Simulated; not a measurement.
Geometry relaxation, with input and output: SiC52 (charge −1) (part 1 of 4)

System: SiC52 (defect cell, 53 atoms in the cell, total charge −1).
Method: DFT PBE, scalar-relativistic, plane waves, PAW, spin-polarised.

The structure derives from an entry of the Crystallography Open Database.

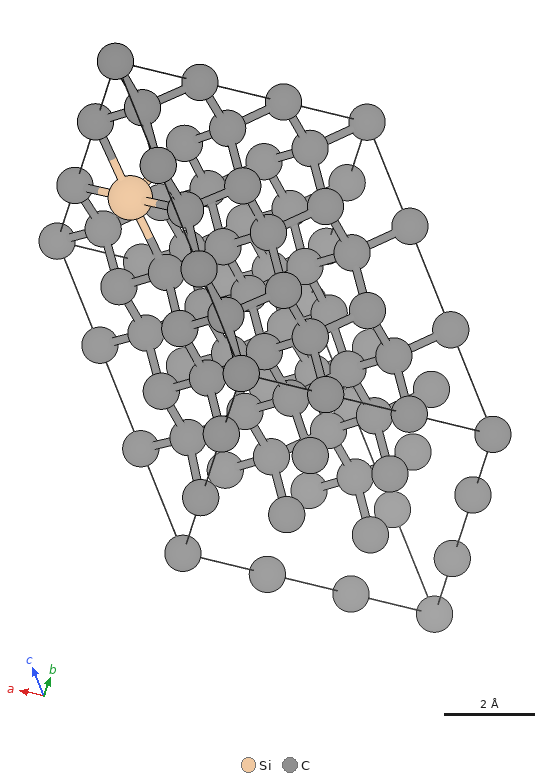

**Figure 1.** The starting structure (ball-and-stick view of the cell of the calculation, seen at an oblique angle).

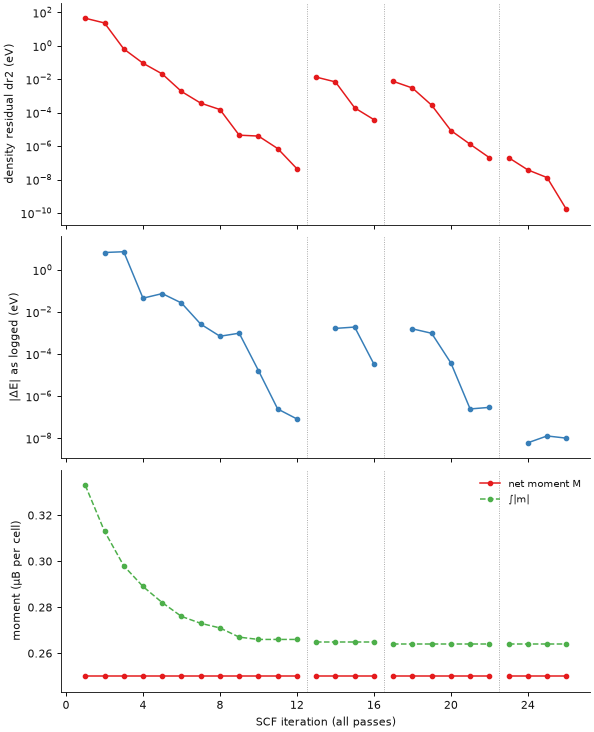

**Figure 2.** Convergence of the self-consistent field: density residual dr2, size of the energy change and magnetic moment against the SCF iteration. The dotted lines part the SCF passes of the relaxation: geometry steps, rejected trials and re-solves on a re-selected basis. The passes take 12, 4, 6 and 4 iterations. The net moment stays at 0.2 μB per cell.

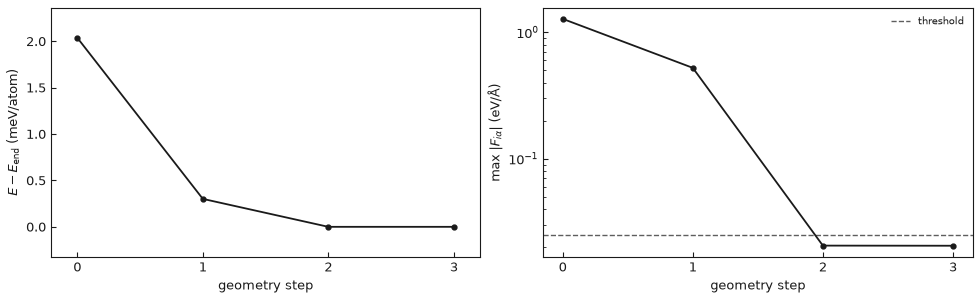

**Figure 3.** Progress of the relaxation, step by step (the first geometry is step 0 here and step 1 in the log).

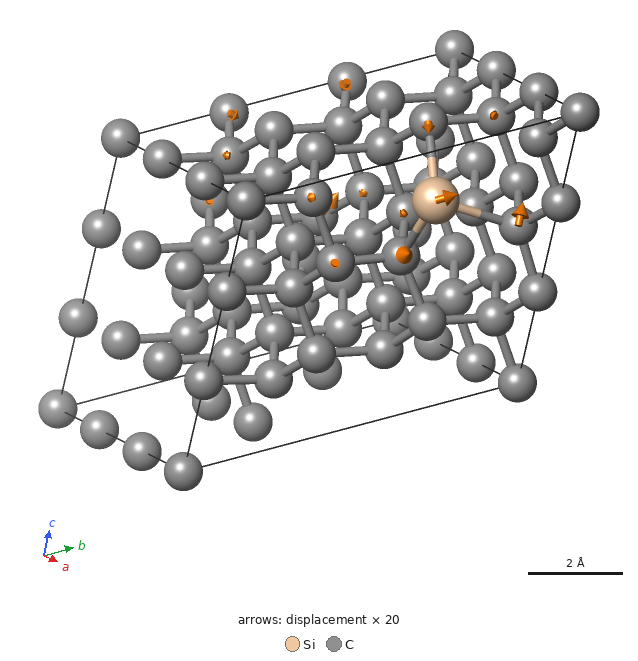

**Figure 4.** The starting structure with the displacements as orange arrows, magnified 20 times (ball-and-stick view of the cell of the calculation, seen slightly off an axis). The largest move is that of C48, 0.039 Å. By element the largest moves are C 0.039 Å, Si 0.025 Å. The cell stays as it was. Distances before and after: C2–C48 1.555 → 1.515 Å, Si1–C4 2.006 → 1.976 Å, C11–C31 1.538 → 1.514 Å, Si1–C12 1.993 → 1.977 Å. Among the angles that change: C13–C48–C15 111.8° → 109.5°. After 3 geometry steps the energy has fallen by 2.0 meV per atom. Largest force component: 1.3 eV/Å at the start, 0.021 eV/Å at the end. (Atoms are counted from 1 in the order of the input.)

These pictures come from the run below.

Input
```yaml
crystal:
  lattice:
    - [-5.3572106018, 5.3572106018, 0.0]
    - [-5.3572106018, 0.0, 5.3572106018]
    - [0.0, 5.3572106018, 5.3572106018]
  atoms:
    - { symbol: Si, position: [0.9597689555, 0.6213329045, 0.7890903557], spin: 0.25 }
    - { symbol: C, position: [0.3381948544, 0.6658205832, 0.6645872347] }
    - { symbol: C, position: [0.9997530314, 0.0042871601, 0.6645631414] }
    - { symbol: C, position: [1.0094693832, 0.6756202403, -0.0084913272] }
    - { symbol: C, position: [0.6638988224, 0.6658207872, 0.6645822257] }
    - { symbol: C, position: [0.3337305325, -0.0002306684, 0.6652678601] }
    - { symbol: C, position: [0.3324772616, 0.6663822184, 0.0011514832] }
    - { symbol: C, position: [0.9997580534, 0.3299459479, 0.6645636493] }
    - { symbol: C, position: [1.0002887869, -0.0014389936, 0.0011534208] }
    - { symbol: C, position: [0.9991598297, 0.6652188068, 0.3374473082] }
    - { symbol: C, position: [0.6638951466, 0.004291823, 0.6645579578] }
    - { symbol: C, position: [0.6559144298, 0.6756036562, -0.0084943845] }
    - { symbol: C, position: [0.3382169935, 0.3299318846, 0.6645739058] }
    - { symbol: C, position: [0.3324710298, -0.0014446906, 0.001156387] }
    - { symbol: C, position: [0.3306690557, 0.6652230363, 0.3374227058] }
    - { symbol: C, position: [1.0094926896, 0.3220490629, -0.0085570453] }
    - { symbol: C, position: [0.9991523548, -0.003282442, 0.3374587334] }
    - { symbol: C, position: [0.6680869246, 0.3341644362, 0.6621412271] }
    - { symbol: C, position: [0.6671776203, 0.0007962398, 0.9973493275] }
    - { symbol: C, position: [0.6692032155, 0.6678020374, 0.3262630521] }
    - { symbol: C, position: [0.3347105883, 0.3332486287, -0.0026695201] }
    - { symbol: C, position: [0.333866237, -7.16696e-05, 0.3316906983] }
    - { symbol: C, position: [1.0017216211, 0.3352848659, 0.3262580866] }
    - { symbol: C, position: [0.6672008529, 0.3332460639, -0.0026668767] }
    - { symbol: C, position: [0.6670051779, -6.91294e-05, 0.3316916813] }
    - { symbol: C, position: [0.3338701676, 0.3330637486, 0.3316867678] }
    - { symbol: C, position: [0.669214466, 0.3352902202, 0.3262564888] }
    - { symbol: C, position: [0.9164933301, 0.9150288141, 0.2519864881] }
    - { symbol: C, position: [0.2489774719, 0.9150293599, 0.2519890306] }
    - { symbol: C, position: [0.9190468198, 0.2536016819, 0.2407814962] }
    - { symbol: C, position: [0.9123523096, 0.9245885222, 0.5852528224], spin: 0.25 }
    - { symbol: C, position: [0.5843240276, 0.9172511474, 0.2465928284] }
    - { symbol: C, position: [0.2511886069, 0.250384041, 0.2465850654] }
    - { symbol: C, position: [0.2510034585, 0.917064561, 0.5809401755] }
    - { symbol: C, position: [0.9190275214, 0.5851082755, 0.2408318971] }
    - { symbol: C, position: [0.9179113328, 0.2517689479, 0.577097501] }
    - { symbol: C, position: [0.9184342936, 0.9203844809, 0.9136630572] }
    - { symbol: C, position: [0.5843324682, 0.2503864241, 0.2465833179] }
    - { symbol: C, position: [0.5834925265, 0.9170660656, 0.5809445346] }
    - { symbol: C, position: [0.248976695, 0.5825391421, 0.2519922257] }
    - { symbol: C, position: [0.2510165833, 0.2495233974, 0.5809276464] }
    - { symbol: C, position: [0.250124073, 0.9161616757, 0.9160814884] }
    - { symbol: C, position: [0.9061134329, 0.574712511, 0.5872573149], spin: 0.25 }
    - { symbol: C, position: [0.9184503411, 0.2460542267, 0.913665689] }
    - { symbol: C, position: [0.5875141819, 0.5851162958, 0.2408133652] }
    - { symbol: C, position: [0.5857193997, 0.2517496252, 0.5771004519] }
    - { symbol: C, position: [0.5800369879, 0.9203753907, 0.9136537854] }
    - { symbol: C, position: [0.260430962, 0.5724116574, 0.5845937209], spin: 0.25 }
    - { symbol: C, position: [0.2543149856, 0.2460574092, 0.9136648085] }
    - { symbol: C, position: [0.5857141687, 0.5839566112, 0.5771089716] }
    - { symbol: C, position: [0.584480917, 0.250557531, 0.9129711584] }
    - { symbol: C, position: [0.2543188469, 0.5844850636, 0.9136333911] }
    - { symbol: C, position: [0.5800696036, 0.5844793356, 0.9136386181] }
  host:
    lattice:
      - [0.0, 1.7857368673, 1.7857368673]
      - [1.7857368673, 0.0, 1.7857368673]
      - [1.7857368673, 1.7857368673, 0.0]
    atoms:
      - { symbol: C, position: [0.0, 0.0, 0.0] }
      - { symbol: C, position: [0.25, 0.25, 0.25] }
total_charge: -1
basis:
  ecutwfc: 420
  xc_grid: 2
kpoints:
  mp_grid: { grid: [2, 2, 2], shift: [0.0, 0.0, 0.0] }
hamiltonian:
  xc: pbe
scf:
  occupations: { method: gaussian, width: 0.01 }
output:
  forces: true
  stress: false
  eigenvalues: true
  populations: true
  charged_corrections:
    defect_position: [1.0, 0.66666667, 0.66666667]
    epsilon: [[5.8503, 0.0, 0.0], [0.0, 5.8503, 0.0], [0.0, 0.0, 5.8503]]
magnetization:
  spin_polarized: true
relax:
  adjacent_minimum: "off"
  f_tol: 0.025
  max_steps: 60
```

Launched with:
```bash
dft run input.yaml --threads 4 --pin off --max-ram 10240MiB --backend cpu --events-out ev --progress --plain --runs-dir out
```

What the program printed
```
Engine: dft, x86_64-unknown-linux-gnu
Pseudopotentials: kind: paw
Pseudopotential: Si, paw, valence charge 4, recommended cutoff 420 eV (normal), Si.paw
Pseudopotential: C, paw, valence charge 4, recommended cutoff 420 eV (normal), C.paw
Functional definition: PBE
  parameter kappa = 0.804
  parameter beta = 0.06672455060314922
  exchange = pbe_x(kappa = kappa, mu = beta*pi^2/3)
  correlation = pbe_c(beta = beta)
Crystal: 53 atoms, lattice volume = 307.501 Å³
Basis set: ecut = 420 eV, 5985 PW (Γ), exchange–correlation on 108×108×108 points (8 copies of the dense FFT grid, shifted against one another)
Bands: 160, of which v1, the nominal top of the filled ones, is band 107 counted from 1 (106 counted from 0)
Symmetry: 1 space group operations
Space group: P1 (ITA 1), of the structure as read, at distance tolerance 6.7e-5 Å
Magnetic group: BNS 1.1 (UNI 1), of the structure as read, at distance tolerance 6.7e-5 Å
k-points: 8
Non-local potential: Si, projectors of the file, l = 0: 2, l = 1: 2, l = 2: 2
Non-local potential: C, projectors of the file, l = 0: 2, l = 1: 2, l = 2: 1
PAW form: soft (Blöchl's): semilocal exchange-correlation on the pseudo side does not see the compensation charge
PAW one-centre angular grid: Si, 110 points (default); XC on 64 Gauss nodes
PAW one-centre angular grid: C, 110 points (default); XC on 64 Gauss nodes
Initial density: superposition of atomic densities (chi_scale 0.1, normalization cell, long waves kept (reshape's long-wave potential 0.11 eV rms))
Starting moments: Σ|m| = 1 μB on 4 of 53 sites
Initial wavefunctions: pseudopotential atomic-orbital guess
Functional: x = pbe(κ = 0.804, μ = 0.2195149727645171), c = pbe(β = 0.06672455060314922)
SCF iter   1: F=—  HF=-13672.186876 eV  |F-HF|=—  |Δ(HF+E_count)|=         —  Δρ=6.97e-2 (↑6.87e-2 ↓6.97e-2)  dr2=4.51e1  dr2_m=4.49e-2  M=0.250 μB ∫|m|=0.333 μB  β_m=0.30  ethr=3.10e-3  ⟨swp⟩=5.9  Hψ=11281  notcnv=0  defer=157
preconditioner: auto → Resta (q_TF=auto, 2.566 Å⁻¹)  ε∞=4.3  [insulator: Δε(μ)=0.025 eV  Ē_g=16.926 eV  σ=0.010 eV  W_gap=0.92  n_scr=88 (ndim 8)  ℏωp=30.9 eV  f_vac=0.000  D(μ)=3.13/eV (n_scr^D=14)  ε∞_Penn≈4.3]
spin=Collinear: Resta preconditioning applied to the charge; magnetization (m = ρ↑ − ρ↓) channel mixes plain (no charge-response kernel on spin).
SCF iter   2: F=—  HF=-13665.471700 eV  |F-HF|=—  |Δ(HF+E_count)|=    6.72e0  Δρ=5.03e-2 (↑4.97e-2 ↓5.03e-2)  dr2=2.35e1  dr2_m=2.36e-2  M=0.250 μB ∫|m|=0.313 μB  β_m=0.30  ethr=3.10e-3  ⟨swp⟩=3.0  Hψ=4742  notcnv=0  defer=762
SCF iter   3: F=—  HF=-13658.151634 eV  |F-HF|=—  |Δ(HF+E_count)|=    7.32e0  Δρ=9.10e-3 (↑9.10e-3 ↓8.48e-3)  dr2=6.58e-1  dr2_m=1.25e-2  M=0.250 μB ∫|m|=0.298 μB  β_m=0.30  ethr=3.10e-3  ⟨swp⟩=3.1  Hψ=3686  notcnv=0  defer=762
SCF iter   4: F=—  HF=-13658.197133 eV  |F-HF|=—  |Δ(HF+E_count)|=   4.55e-2  Δρ=4.40e-3 (↑4.40e-3 ↓4.18e-3)  dr2=9.24e-2  dr2_m=7.05e-3  M=0.250 μB ∫|m|=0.289 μB  β_m=0.30  ethr=3.09e-4  ⟨swp⟩=3.0  Hψ=4427  notcnv=0  defer=762
SCF iter   5: F=—  HF=-13658.272215 eV  |F-HF|=—  |Δ(HF+E_count)|=   7.51e-2  Δρ=2.43e-3 (↑2.20e-3 ↓2.43e-3)  dr2=2.10e-2  dr2_m=3.94e-3  M=0.250 μB ∫|m|=0.282 μB  β_m=0.30  ethr=4.34e-5  ⟨swp⟩=2.0  Hψ=3302  notcnv=0  defer=762
SCF iter   6: F=—  HF=-13658.299123 eV  |F-HF|=—  |Δ(HF+E_count)|=   2.69e-2  Δρ=1.11e-3 (↑1.11e-3 ↓1.06e-3)  dr2=1.88e-3  dr2_m=2.21e-3  M=0.250 μB ∫|m|=0.276 μB  β_m=0.30  ethr=9.87e-6  ⟨swp⟩=2.4  Hψ=3615  notcnv=0  defer=762
SCF iter   7: F=—  HF=-13658.301784 eV  |F-HF|=—  |Δ(HF+E_count)|=   2.66e-3  Δρ=7.15e-4 (↑6.86e-4 ↓7.15e-4)  dr2=3.77e-4  dr2_m=1.28e-3  M=0.250 μB ∫|m|=0.273 μB  β_m=0.30  ethr=8.80e-7  ⟨swp⟩=2.0  Hψ=3596  notcnv=0  defer=762
Mixer restart at iter 7: flushing history
spin-set hold released at iteration 7 (site moments contracting): the magnetisation degrees of freedom join the quasi-Newton model from the next iteration; the mixer history was flushed
SCF iter   8: F=—  HF=-13658.302492 eV  |F-HF|=—  |Δ(HF+E_count)|=   7.08e-4  Δρ=5.35e-4 (↑5.22e-4 ↓5.35e-4)  dr2=1.56e-4  dr2_m=7.37e-4  M=0.250 μB ∫|m|=0.271 μB  β_m=0.65  ethr=1.77e-7  ⟨swp⟩=2.0  Hψ=2944  notcnv=0  defer=762
SCF iter   9: F=—  HF=-13658.303480 eV  |F-HF|=—  |Δ(HF+E_count)|=   9.88e-4  Δρ=7.28e-5 (↑7.28e-5 ↓6.76e-5)  dr2=4.57e-6  dr2_m=1.29e-5  M=0.250 μB ∫|m|=0.267 μB  β_m=0.79  ethr=7.32e-8  ⟨swp⟩=3.0  Hψ=3816  notcnv=0  defer=762
SCF iter  10: F=—  HF=-13658.303497 eV  |F-HF|=—  |Δ(HF+E_count)|=   1.66e-5  Δρ=2.60e-5 (↑2.60e-5 ↓1.94e-5)  dr2=4.05e-6  dr2_m=8.12e-7  M=0.250 μB ∫|m|=0.266 μB  β_m=0.76  ethr=2.15e-9  ⟨swp⟩=14.6  Hψ=15328  notcnv=0
SCF iter  11: F=—  HF=-13658.303497 eV  |F-HF|=—  |Δ(HF+E_count)|=   2.48e-7  Δρ=1.31e-5 (↑1.31e-5 ↓7.51e-6)  dr2=7.24e-7  dr2_m=2.09e-7  M=0.250 μB ∫|m|=0.266 μB  β_m=0.76  ethr=1.90e-9  ⟨swp⟩=3.8  Hψ=6281  notcnv=0
SCF iter  12: F=-13658.303497 eV  HF=-13658.303497 eV  |F-HF|=1.82e-8  |Δ(HF+E_count)|=   8.34e-8  Δρ=3.88e-6 (↑3.88e-6 ↓2.41e-6)  dr2=4.48e-8  dr2_m=2.19e-8  M=0.250 μB ∫|m|=0.266 μB  ethr=3.40e-10  ⟨swp⟩=2.6  Hψ=4359  notcnv=0
SCF 1 converged in 12 iterations: F = -13658.303497 eV  dr2 = 4.48e-8
  greatest PAW one-centre occupation: 0.649 electrons in one spin orbital (limit 2), on the C atom at site 42 (counted from 0), in its partial waves of l = 0
relax step   1: F+E_penalty+E_count = -13658.30349699 eV  Δ(F+E_penalty+E_count) = +0.000e0 eV  max|allowed force component| = 1.278e0 eV/Å  Δτ_max = 0.0000 Å  (12 SCF iters, dr2 threshold 1.56e-5 eV, accepted)
Initial density: handed on by an earlier stage of this run
Starting moments: Σ|m| = 1 μB on 4 of 53 sites; this step starts from the density that it was given
Initial wavefunctions: those handed on with the density
iter 1 solved again at ethr=6.58e-6 eV; its pass at ethr=3.10e-3 eV (dr2=1.40e-2 eV) is discarded
SCF iter   1: F=—  HF=-13658.399204 eV  |F-HF|=—  |Δ(HF+E_count)|=         —  Δρ=1.32e-3 (↑1.31e-3 ↓1.32e-3)  dr2=1.36e-2  dr2_m=8.93e-5  M=0.250 μB ∫|m|=0.265 μB  β_m=0.30  ethr=6.58e-6  ⟨swp⟩=2.0  Hψ=6981  notcnv=0  defer=762
preconditioner: auto → Kerker (q_TF=auto, 2.566 Å⁻¹)  [metal: Δε(μ)=0.008 eV  Ē_g=16.765 eV  σ=0.010 eV  W_gap=0.41  n_scr=88 (ndim 8)  ℏωp=30.9 eV  f_vac=0.000  D(μ)=16.25/eV (n_scr^D=168)]
spin=Collinear: Kerker preconditioning applied to the charge; magnetization (m = ρ↑ − ρ↓) channel mixes plain (no charge-response kernel on spin).
SCF iter   2: F=—  HF=-13658.397534 eV  |F-HF|=—  |Δ(HF+E_count)|=   1.67e-3  Δρ=9.55e-4 (↑9.36e-4 ↓9.55e-4)  dr2=7.01e-3  dr2_m=4.09e-5  M=0.250 μB ∫|m|=0.265 μB  β_m=0.65  ethr=6.41e-6  ⟨swp⟩=1.0  Hψ=1798  notcnv=0  defer=762
SCF iter   3: F=—  HF=-13658.395602 eV  |F-HF|=—  |Δ(HF+E_count)|=   1.93e-3  Δρ=1.11e-4 (↑1.11e-4 ↓1.06e-4)  dr2=1.97e-4  dr2_m=1.10e-6  M=0.250 μB ∫|m|=0.265 μB  β_m=0.66  ethr=3.29e-6  ⟨swp⟩=2.0  Hψ=2988  notcnv=0  defer=762
SCF iter   4: F=-13658.395546 eV  HF=-13658.395568 eV  |F-HF|=2.20e-5  |Δ(HF+E_count)|=   3.37e-5  Δρ=4.64e-5 (↑4.64e-5 ↓4.36e-5)  dr2=3.89e-5  dr2_m=1.29e-7  M=0.250 μB ∫|m|=0.265 μB  ethr=4.69e-8  ⟨swp⟩=10.3  Hψ=13684  notcnv=0
SCF 2 converged in 4 iterations: F = -13658.395546 eV  dr2 = 3.89e-5
  greatest PAW one-centre occupation: 0.650 electrons in one spin orbital (limit 2), on the C atom at site 15 (counted from 0), in its partial waves of l = 0
relax step   2: F+E_penalty+E_count = -13658.39554643 eV  Δ(F+E_penalty+E_count) = -9.205e-2 eV  max|allowed force component| = 5.235e-1 eV/Å  Δτ_max = 0.0252 Å  (4 SCF iters, dr2 threshold 1.00e-4 eV, accepted)
SCF iter   1: F=—  HF=-13658.414123 eV  |F-HF|=—  |Δ(HF+E_count)|=         —  Δρ=9.26e-4 (↑9.26e-4 ↓8.74e-4)  dr2=7.61e-3  dr2_m=1.19e-4  M=0.250 μB ∫|m|=0.264 μB  β_m=0.30  ethr=1.40e-5  ⟨swp⟩=3.0  Hψ=4961  notcnv=0  defer=762
preconditioner: auto → Resta (q_TF=auto, 2.566 Å⁻¹)  ε∞=4.4  [insulator: Δε(μ)=0.060 eV  Ē_g=16.767 eV  σ=0.010 eV  W_gap=0.62  n_scr=88 (ndim 8)  ℏωp=30.9 eV  f_vac=0.000  D(μ)=19.20/eV (n_scr^D=180)  ε∞_Penn≈4.4]
spin=Collinear: Resta preconditioning applied to the charge; magnetization (m = ρ↑ − ρ↓) channel mixes plain (no charge-response kernel on spin).
SCF iter   2: F=—  HF=-13658.412536 eV  |F-HF|=—  |Δ(HF+E_count)|=   1.59e-3  Δρ=5.96e-4 (↑5.92e-4 ↓5.96e-4)  dr2=3.03e-3  dr2_m=3.13e-5  M=0.250 μB ∫|m|=0.264 μB  β_m=0.55  ethr=3.57e-6  ⟨swp⟩=1.0  Hψ=2944  notcnv=0  defer=762
SCF iter   3: F=—  HF=-13658.411557 eV  |F-HF|=—  |Δ(HF+E_count)|=   9.79e-4  Δρ=2.21e-4 (↑2.21e-4 ↓1.04e-4)  dr2=2.85e-4  dr2_m=2.42e-5  M=0.250 μB ∫|m|=0.264 μB  β_m=0.52  ethr=1.42e-6  ⟨swp⟩=2.0  Hψ=3137  notcnv=0  defer=762
iter 4 did not close the SCF: its close was put off for a magnetic moment that had not settled (scf_convergence_deferred on its scf_iter line)
SCF iter   4: F=-13658.411517 eV  HF=-13658.411519 eV  |F-HF|=2.04e-6  |Δ(HF+E_count)|=   3.81e-5  Δρ=3.77e-5 (↑3.46e-5 ↓3.77e-5)  dr2=8.68e-6  dr2_m=1.81e-7  M=0.250 μB ∫|m|=0.264 μB  β_m=0.56  ethr=8.04e-9  ⟨swp⟩=10.4  Hψ=13118  notcnv=0
iter 5 did not close the SCF: its close was put off for a magnetic moment that had not settled (scf_convergence_deferred on its scf_iter line)
SCF iter   5: F=-13658.411519 eV  HF=-13658.411520 eV  |F-HF|=1.33e-7  |Δ(HF+E_count)|=   2.49e-7  Δρ=1.54e-5 (↑1.54e-5 ↓1.29e-5)  dr2=1.31e-6  dr2_m=1.67e-7  M=0.250 μB ∫|m|=0.264 μB  β_m=0.70  ethr=4.08e-9  ⟨swp⟩=2.6  Hψ=6535  notcnv=0
SCF iter   6: F=-13658.411520 eV  HF=-13658.411520 eV  |F-HF|=9.98e-8  |Δ(HF+E_count)|=   2.96e-7  Δρ=5.91e-6 (↑5.91e-6 ↓3.56e-6)  dr2=2.07e-7  dr2_m=2.47e-8  M=0.250 μB ∫|m|=0.264 μB  ethr=6.14e-10  ⟨swp⟩=1.9  Hψ=7262  notcnv=0
SCF 3 converged in 6 iterations: F = -13658.411520 eV  dr2 = 2.07e-7
relax step   3: F+E_penalty+E_count = -13658.41151982 eV  Δ(F+E_penalty+E_count) = -1.597e-2 eV  max|allowed force component| = 2.055e-2 eV/Å  Δτ_max = 0.0139 Å  (6 SCF iters, dr2 threshold 1.71e-5 eV, accepted)
iter 1 solved again at ethr=9.78e-11 eV; its pass at ethr=3.10e-3 eV (dr2=2.08e-7 eV) is discarded
```

A run of the PBE relaxation behind this (53 atoms in its input) took 46 s (wall time) on 4 threads of Intel Xeon at 2.6 GHz (Ice Lake), with a peak memory of 1.7 GiB. The machine was shared with other jobs. The program was a development build.
